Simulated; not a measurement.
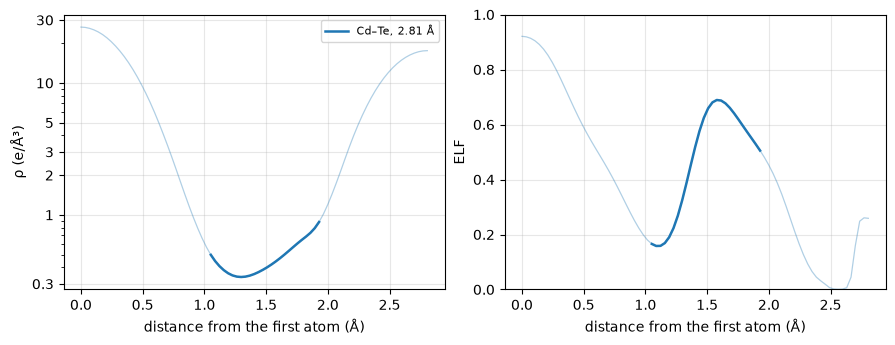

The picture shows: CdTe. Valence electron density and ELF along straight lines between neighbouring atoms. Thin, pale parts lie inside the atomic spheres.

Space group F-43m.

These are results of DFT HSE06, scalar-relativistic, plane waves, PAW, not measurements.

In a PAW calculation such maps are meaningful between the atoms, not at the nuclei.

```
Cd Te
1.0
     6.48000    0.00000    0.00000
     0.00000    0.00000   -6.48000
     0.00000    6.48000    0.00000
Cd Te
4 4
Direct
  0.50000 0.50000 0.00000
  0.00000 0.50000 0.50000
  0.00000 0.00000 0.00000
  0.50000 0.00000 0.50000
  0.75000 0.75000 0.25000
  0.25000 0.75000 0.75000
  0.25000 0.25000 0.25000
  0.75000 0.25000 0.75000
```

Question: What can be read from the curves?

Answer: Cd–Te (2.81 Å): ρ is about 0.36 e/Å³ halfway; the ELF is about 0.50 at the midpoint.

The HSE06 single point behind this (2 atoms in its input) took 7.2 s on 4 threads of AMD EPYC 7R43 (Zen 3), with a peak memory of 1.1 GiB. The host was shared with other jobs. The program was a development build.
